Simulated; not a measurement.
# KBr: convergence and level of theory in optics

Settings are changed, step by step, from a base run on KBr.

Program: an electronic-structure code. Level of theory: DFT, PBE, plane-wave PAW, default files, scalar-relativistic, independent-particle optical response without local fields. Results are calculated unless marked as measured.

### Step 1. The structure

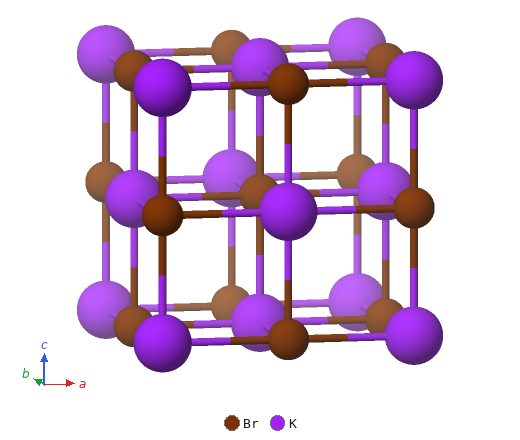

Start, viewed slightly off an axis; bromine brown, potassium purple. This picture shows the conventional cell, with its axes. Some periodic images of atoms are drawn too.

### Step 2. Spectrum

With the density converged, the vertical transitions are summed over the zone.

File input.yaml:

```yaml
crystal:
  lattice:
    - [0.0, 3.3, 3.3]
    - [3.3, 0.0, 3.3]
    - [3.3, 3.3, 0.0]
  atoms:
    - { symbol: Br, position: [0.5, 0.5, 0.5] }
    - { symbol: K, position: [0.0, 0.0, 0.0] }
kpoints:
  mp_grid: { grid: [6, 6, 6] }
scf:
  occupations: { method: fixed }
hamiltonian:
  xc: pbe
  pseudopotentials: { kind: paw }
output:
  optics:
    e_range: [0, 22]
    de: 0.05
    sigma: 0.1
    nscf_kmesh: { grid: [10, 10, 10] }
    bands: { spectra_wanted_up_to: 22 }
```

On the command line:

```
dft run input.yaml --threads 4 --pin off --max-ram 8192MiB --backend cpu --events-out ev --progress --plain --runs-dir out
```

Numbers of over 12 decimals in the logs are rounded to 6 here.

What it wrote:

```text
[...]
Crystal: 2 atoms, lattice volume = 71.874 Å³
Basis set: ecut = 420 eV, 1411 PW (Γ)
Bands: 12, of which v1, the nominal top of the filled ones, is band 8 counted from 1 (7 counted from 0)
[...]
Space group: Fm-3m (ITA 225), of the structure as read, at distance tolerance 4.2e-5 Å
k-points: 16 of 216
[...]
preconditioner: auto → none  [insulator: Δε(μ)=4.426 eV  Ē_g=14.771 eV  n_scr=14 (ndim 8)  ℏωp=16.4 eV  f_vac=0.056  ε∞_Penn≈2.2]
[...]
SCF 1 converged in 10 iterations: F = -4324.496606 eV  dr2 = 4.18e-15
[...]
SCF converged after 10 iterations
Free energy (F): -4324.496606 eV
[...]
Fermi energy:    1.069191 eV
[...]
(head of the table of spectra)
# eps_inf(xx yy zz) = 2.822711 2.822711 2.822711
# eps_inf_bands = all
# eps_inf_summed_bands(xx yy zz) = 2.816024 2.816024 2.816024
# eps_inf_completed(xx yy zz) = 2.822711 2.822711 2.822711
# k_sum = mesh_cells
# eps2_relative_error = 0.0042
# eps_inf_relative_error = 0.0042
# f_sum_n_eff(xx yy zz) = 13.391280 13.391280 13.391280 of n_electrons = 16.000000
# f_sum_n_eff_momentum_only(xx yy zz) = 13.984967 13.984967 13.984967
# n_bands = 43
# n_bands_set_by = photon_energy
# valid_up_to_ev = 31.787033
# evaluated_top_ev = 63.400000
# all_electron_strengths = true
# band_completion = completed
# lanczos_steps = 4
# wanted_up_to_ev = 22.000000
# change_inside_cells = 0.0000 (estimated)
```

Elapsed: 6.4 s, on 4 threads of Arm Neoverse V1, shared host; peak memory 0.65 GiB; 23 s of CPU time.

This step gave:

```
electronic dielectric constant ε∞, mean over x, y and z (by symmetry where fewer were run) : 2.823
absorption onset, first axis (α over 10⁴ cm⁻¹, or the direct gap if that lies higher)      : 4.435 eV
main peak of Im epsilon, first axis                                                        : 9.244 eV
centre of weight of the strongest loss peak in the window                                  : 11.29 eV
least direct gap on the mesh                                                               : 4.435 eV
bands summed                                                                               : 43
spectra valid up to                                                                        : 31.79 eV
program's estimate of the k-sum error in Im epsilon                                        : 0.42 %
electrons in the f-sum                                                                     : 13.39
```

The Im ε, any direction has structure finer than the step of the table below, so its rows give means over 2 eV, whole bins alone (the curve runs from 0 to 22 eV). Peaks (eV: height): 7.0: 5.03, 9.2: 5.20, 12.4: 1.16, 14.4: 2.25, 14.9: 2.31, 20.8: 2.34.

Im ε, any direction against photon energy; means over each step:

```tsv
photon energy (eV)	Im ε, any direction
2	0
4	0.118
6	1.91
8	3.08
10	3.09
12	0.804
14	0.997
16	0.672
18	0.820
20	1.30
```

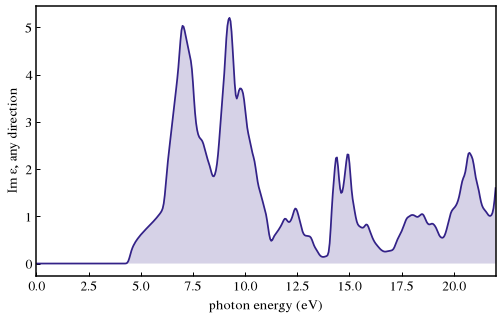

Im ε, any direction, plotted against photon energy.

### Step 3. Sum at the mesh points, 9×9×9

How good is the plain sum over mesh points?

input.yaml, as its differences from that of step 2:

```diff
@@ -20,3 +20,4 @@
     sigma: 0.1
-    nscf_kmesh: { grid: [10, 10, 10] }
+    nscf_kmesh: { grid: [9, 9, 9] }
+    kdotp_interpolation: "off"
     bands: { spectra_wanted_up_to: 22 }
```

What it wrote:

```text
[...]
Crystal: 2 atoms, lattice volume = 71.874 Å³
Basis set: ecut = 420 eV, 1411 PW (Γ)
Bands: 12, of which v1, the nominal top of the filled ones, is band 8 counted from 1 (7 counted from 0)
[...]
k-points: 16 of 216
[...]
SCF 1 converged in 10 iterations: F = -4324.496606 eV  dr2 = 4.18e-15
[...]
SCF converged after 10 iterations
Free energy (F): -4324.496606 eV
[...]
Fermi energy:    1.069191 eV
[...]
(head of the table of spectra)
# eps_inf(xx yy zz) = 2.822673 2.822673 2.822673
# eps_inf_bands = all
# eps_inf_summed_bands(xx yy zz) = 2.815975 2.815975 2.815975
# eps_inf_completed(xx yy zz) = 2.822673 2.822673 2.822673
# k_sum = mesh_points (output.optics.kdotp_interpolation: off)
# eps_inf_relative_error = 0.0026
# f_sum_n_eff(xx yy zz) = 13.390415 13.390415 13.390415 of n_electrons = 16.000000
# f_sum_n_eff_momentum_only(xx yy zz) = 13.983855 13.983855 13.983855
# n_bands = 43
# n_bands_set_by = photon_energy
# valid_up_to_ev = 31.658410
# evaluated_top_ev = 63.400000
# all_electron_strengths = true
# band_completion = completed
# lanczos_steps = 5
# wanted_up_to_ev = 22.000000
```

Elapsed: 2.9 s, on 4 threads; peak memory 0.29 GiB; 9.8 s of CPU time.

This step gave:

- centre of weight of the strongest loss peak in the window: 11.26 eV
- spectra valid up to: 31.66 eV

The sum runs over mesh points 0.18 Å⁻¹ apart with no interpolation, so peaks are partly noise of the mesh and static values carry its error.

The Im ε has structure finer than the step of the table below, so its rows give means over 1 eV, whole bins alone (the curve runs from 0 to 22 eV). Peaks (eV: height): base run 7.0: 5.03, 9.2: 5.20, 12.4: 1.16, 14.4: 2.25, 14.9: 2.31, 20.8: 2.34; sum at the mesh points, 9×9×9 6.2: 2.82, 6.5: 3.80, 6.8: 6.95, 9.4: 5.27, 9.9: 4.51, 14.4: 2.16, 20.9: 2.70.

The runs together. Im ε against photon energy; means over each step:

```tsv
photon energy (eV)	base run	sum at the mesh points, 9×9×9
3	0	0
4	0.0140	0.0231
5	0.586	0.564
6	1.46	1.62
7	4.28	4.11
8	2.52	2.56
9	3.71	3.71
10	3.09	3.09
11	1.06	1.05
12	0.915	0.908
13	0.592	0.599
14	0.841	0.815
15	1.54	1.55
16	0.609	0.603
17	0.362	0.377
18	0.965	0.965
19	0.780	0.772
20	1.17	1.20
21	1.81	1.78
```

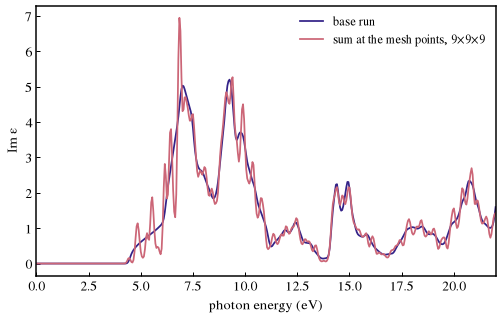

Im ε against photon energy.

ε∞ stays at 2.82, the least direct gap stays at 4.44 eV and the centre of weight of the strongest loss peak stays at 11.3 eV, in 45 % of the base run's time.

### Step 4. Norm-conserving files

The geometry of step 2 again, with the potentials and the cutoff changed.

Another family of potentials for the same physics.

This step: DFT, PBE, plane waves, norm-conserving files, scalar-relativistic, independent-particle optical response without local fields.

input.yaml, the sections that differ from step 3:

```yaml
hamiltonian:
  xc: pbe
  pseudopotentials: { kind: nc }
output:
  optics:
    e_range: [0, 22]
    de: 0.05
    sigma: 0.1
    nscf_kmesh: { grid: [10, 10, 10] }
    bands: { spectra_wanted_up_to: 22 }
# crystal, kpoints, scf: as in step 3
```

The cutoff isn't typed and follows the default for these files.

What it wrote:

```text
[...]
Crystal: 2 atoms, lattice volume = 71.874 Å³
Basis set: ecut = 850 eV, 4015 PW (Γ)
Bands: 12, of which v1, the nominal top of the filled ones, is band 8 counted from 1 (7 counted from 0)
[...]
k-points: 16 of 216
[...]
SCF 1 converged in 7 iterations: F = -1305.527712 eV  dr2 = 1.19e-8
[...]
SCF converged after 7 iterations
Free energy (F): -1305.527712 eV
[...]
Fermi energy:    1.121355 eV
[...]
(head of the table of spectra)
# eps_inf(xx yy zz) = 2.836047 2.836047 2.836047
# eps_inf_bands = all
# eps_inf_summed_bands(xx yy zz) = 2.830652 2.830652 2.830652
# eps_inf_completed(xx yy zz) = 2.836047 2.836047 2.836047
# k_sum = mesh_cells
# eps2_relative_error = 0.0043
# eps_inf_relative_error = 0.0041
# f_sum_n_eff(xx yy zz) = 13.655964 13.655964 13.655964 of n_electrons = 16.000000
# f_sum_n_eff_momentum_only(xx yy zz) = 16.845101 16.845101 16.845101
# n_bands = 43
# n_bands_set_by = photon_energy
# valid_up_to_ev = 31.775451
# evaluated_top_ev = 63.450000
# band_completion = completed
# lanczos_steps = 5
# wanted_up_to_ev = 22.000000
# change_inside_cells = 0.0000 (estimated)
```

Wall time 12 s (4 threads); peak memory 0.86 GiB; 45 s of CPU time.

Read-outs, printed or worked out from the files:

```
electronic dielectric constant ε∞, mean over x, y and z (by symmetry where fewer were run) : 2.836
main peak of Im epsilon, first axis                                                        : 9.245 eV
centre of weight of the strongest loss peak in the window                                  : 11.29 eV
spectra valid up to                                                                        : 31.78 eV
program's estimate of the k-sum error in Im epsilon                                        : 0.43 %
electrons in the f-sum                                                                     : 13.66
```

The Im ε has structure finer than the step of the table below, so its rows give means over 1 eV, whole bins alone (the curve runs from 0 to 22 eV). Peaks (eV: height): base run 7.0: 5.03, 9.2: 5.20, 12.4: 1.16, 14.4: 2.25, 14.9: 2.31, 20.8: 2.34; norm-conserving files 7.0: 5.03, 9.2: 5.24, 12.4: 1.18, 14.4: 2.29, 14.9: 2.35, 20.8: 2.40.

The runs together. Table of Im ε by photon energy; means over each step:

```tsv
photon energy (eV)	base run	norm-conserving files
3	0	0
4	0.0140	0.0142
5	0.586	0.584
6	1.46	1.45
7	4.28	4.29
8	2.52	2.53
9	3.71	3.73
10	3.09	3.10
11	1.06	1.07
12	0.915	0.926
13	0.592	0.600
14	0.841	0.857
15	1.54	1.57
16	0.609	0.619
17	0.362	0.366
18	0.965	0.982
19	0.780	0.795
20	1.17	1.20
21	1.81	1.86
```

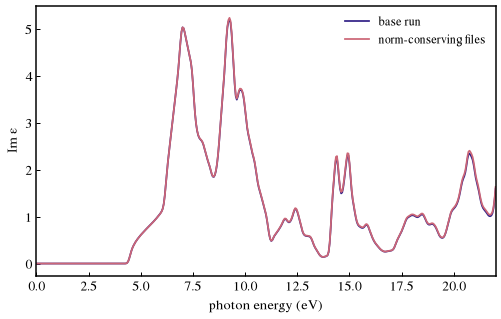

Im ε against photon energy.

ε∞ goes from 2.82 to 2.84, the least direct gap hardly moves (4.435 to 4.435 eV), the onset hardly moves (4.435 to 4.435 eV) and the main peak stays at 9.24 eV, at 1.8 times the base run's time.

### Step 5. All-electron LAPW

An all-electron basis checks the pseudopotential approximation; it sums at mesh points, without interpolation.

This step: DFT, PBE, all-electron LAPW, scalar-relativistic, independent-particle optical response without local fields.

input.yaml, as its differences from that of step 4:

```diff
@@ -14,3 +14,3 @@
   xc: pbe
-  pseudopotentials: { kind: nc }
+  pseudopotentials: { kind: all_electron, lapw: {} }
 output:
```

What it wrote:

```text
[...]
Crystal: 2 atoms, lattice volume = 71.874 Å³
Basis set: ecut = 150.220463 eV, 307 PW (Γ), exchange–correlation at level 2
Bands: 21, of which v1, the nominal top of the filled ones, is band 17 counted from 1 (16 counted from 0)
[...]
k-points: 16 of 216
[...]
SCF 1 converged in 9 iterations: F = -87313.302329 eV  dr2 = 1.53e-13
[...]
SCF converged after 9 iterations
Free energy (F): -87313.302329 eV
[...]
Fermi energy:    2.134779 eV
[...]
(head of the table of spectra)
# eps_inf(xx yy zz) = 2.818063 2.818063 2.818063
# eps_inf_bands = summed_not_served
# eps_inf_summed_bands(xx yy zz) = 2.818063 2.818063 2.818063
# eps_inf_relative_error = 0.0020
# f_sum_n_eff(xx yy zz) = 14.237162 14.237162 14.237162 of n_electrons = 34.000000
# n_bands = 60
# n_bands_set_by = photon_energy
# valid_up_to_ev = 36.037945
# evaluated_top_ev = 269.350000
```

Run time: 9.4 s. Hardware: 4 threads; peak memory 0.28 GiB; 35 s of CPU time.

Numbers from this step:

```
electronic dielectric constant ε∞, mean over x, y and z (by symmetry where fewer were run) : 2.818
centre of weight of the strongest loss peak in the window                                  : 11.32 eV
least direct gap on the mesh                                                               : 4.436 eV
bands summed                                                                               : 60
spectra valid up to                                                                        : 36.04 eV
electrons in the f-sum                                                                     : 14.24
```

The sum runs over mesh points 0.16 Å⁻¹ apart with no interpolation, so peaks are partly noise of the mesh and static values carry its error.

The Im ε has structure finer than the step of the table below, so its rows give means over 1 eV, whole bins alone (the curve runs from 0 to 22 eV). Peaks (eV: height): base run 7.0: 5.03, 9.2: 5.20, 12.4: 1.16, 14.4: 2.25, 14.9: 2.31, 20.8: 2.34; all-electron LAPW 6.8: 4.74, 7.0: 5.32, 8.0: 2.96, 9.3: 5.39, 9.8: 4.22, 10.2: 3.64, 20.6: 2.76.

The runs together. Table of Im ε by photon energy; means over each step:

```tsv
photon energy (eV)	base run	all-electron LAPW
3	0	0
4	0.0140	0.0169
5	0.586	0.642
6	1.46	1.27
7	4.28	4.37
8	2.52	2.51
9	3.71	3.73
10	3.09	3.08
11	1.06	1.06
12	0.915	0.918
13	0.592	0.597
14	0.841	0.844
15	1.54	1.51
16	0.609	0.638
17	0.362	0.358
18	0.965	0.978
19	0.780	0.790
20	1.17	1.13
21	1.81	1.84
```

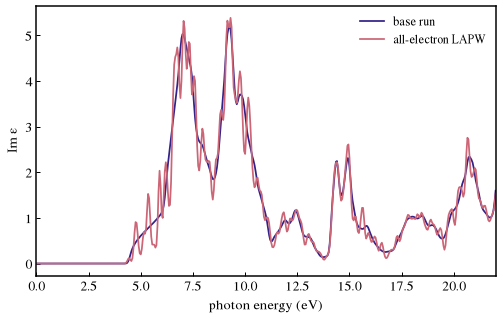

Im ε against photon energy.

ε∞ stays at 2.82, the least direct gap stays at 4.44 eV and the centre of weight of the strongest loss peak stays at 11.3 eV, at 1.5 times the base run's time. This run lacks the estimate for the higher bands; the summed bands alone gave 2.82 in the other. Part of this change is the error of a sum at mesh points without interpolation, not the method.

### Step 6. Runs side by side

Times are for 4 threads of Arm Neoverse V1, shared host. Results by setting:

```tsv
no.	run	electronic dielectric constant ε∞, mean over x, y and z (by symmetry where fewer were run)	centre of weight of the strongest loss peak in the window (eV)	least direct gap on the mesh (eV)	time	memory (GiB)
1	spectrum	2.823	11.29	4.435	6.4 s	0.65
2	sum at the mesh points, 9×9×9 (k not converged)	2.823	11.26	4.435	2.9 s	0.29
3	norm-conserving files	2.836	11.29	4.435	12 s	0.86
4	all-electron LAPW (k not converged)	2.818	11.32	4.436	9.4 s	0.28
```

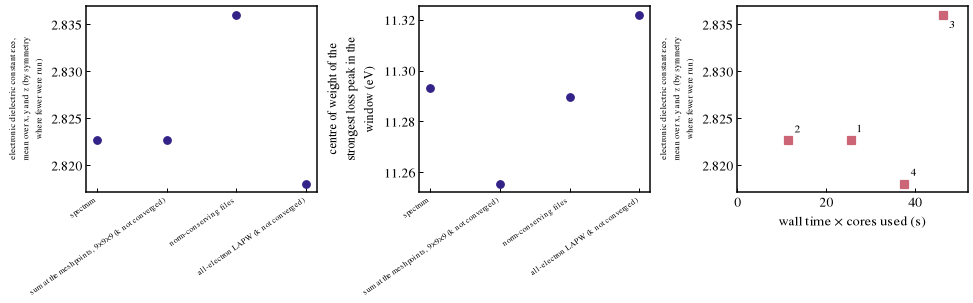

The series as plots; the last panel sets the first result against cost, with the runs numbered as in the table.

### Step 7. Summary of results

- electronic dielectric constant ε∞, mean over x, y and z (by symmetry where fewer were run) (independent particles): 2.82
- absorption onset, first axis (α over 10⁴ cm⁻¹, or the direct gap if that lies higher): 4.44 eV
- main peak of Im epsilon, first axis: 9.24 eV
- centre of weight of the strongest loss peak in the window, first axis: 11.3 eV

**Reading.** ε∞ changes by under 1 % in “norm-conserving files”, “all-electron LAPW” and “sum at the mesh points, 9×9×9”. Absorption passes 10⁴ cm⁻¹ from the direct gap on, 4.44 eV, in the ultraviolet, so the visible is passed. Excitons and phonon-assisted transitions are missing, and so are local fields; PBE gaps are as a rule too small, which pulls the onset down and ε∞ up. In the base run ε includes the program's bounded estimate of what the bands above those summed add.

[Logs are printed without paths, hosts, clocks, repeated set-up lines and the standing remarks that a program may print on its own settings, such as how far it seeks lower states.]

[Hosts, paths, dates, database ids (printed as entryN), source tags and the programs' standing remarks are cut or masked in the printed files.]
